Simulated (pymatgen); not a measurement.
# X-ray and neutron powder patterns of SiO₂

SiO₂ (space group I4/mmm, No. 139), with a = 13.034 Å and c = 5.248 Å (computed by DFT). The two patterns below are simulations from the same structure, for Mo Kα radiation (0.7107 Å) and neutrons of 1.494 Å (without magnetic scattering). The axis d doesn’t depend on the wavelength, so lines of the same planes stand at the same place.

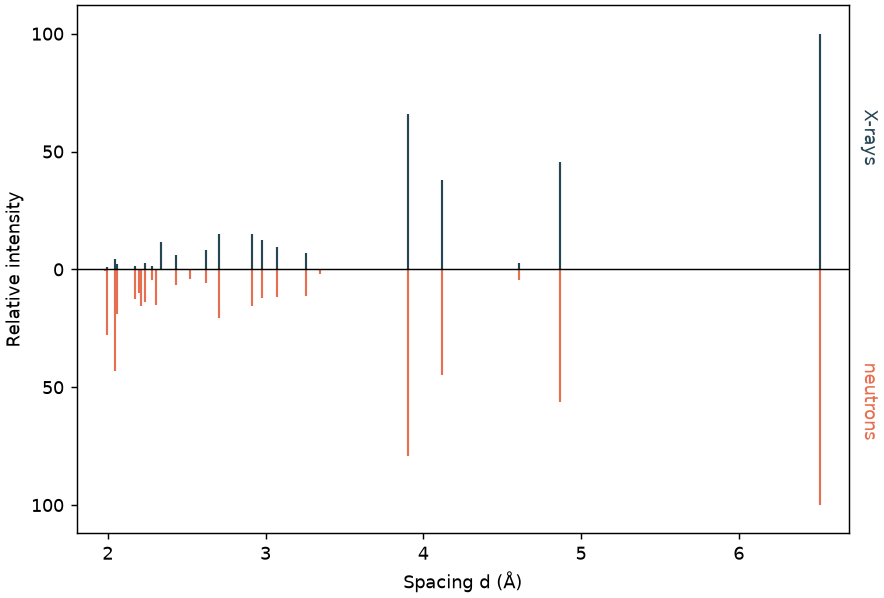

(200), at d = 6.517 Å, is the strongest line with both in the range shown. (402) goes from 4 % with X-rays to 43 % with neutrons. X-rays scatter from electrons, so Si with 14 of them outweighs O with 8, and the atoms' scattering falls off towards small d. Neutrons scatter from nuclei, without such a fall-off, and with scattering lengths that have nothing to do with the number of electrons: 4.1 fm for Si and 5.8 fm for O. The X-ray pattern was computed with a B factor of 0.9 Å², the neutron pattern with the atoms at rest. Both patterns are scaled to their strongest line in the range shown; lines under about 1 % are missing. SiO₂ normally takes another structure (P3₁21).

Run times and hardware (pymatgen, SiO2), all on 1 thread of Arm Neoverse N1, shared host:

| run | wall time |
| --- | --- |
| X-ray powder pattern | 2.4 s |
| neutron powder pattern | 2.2 s |
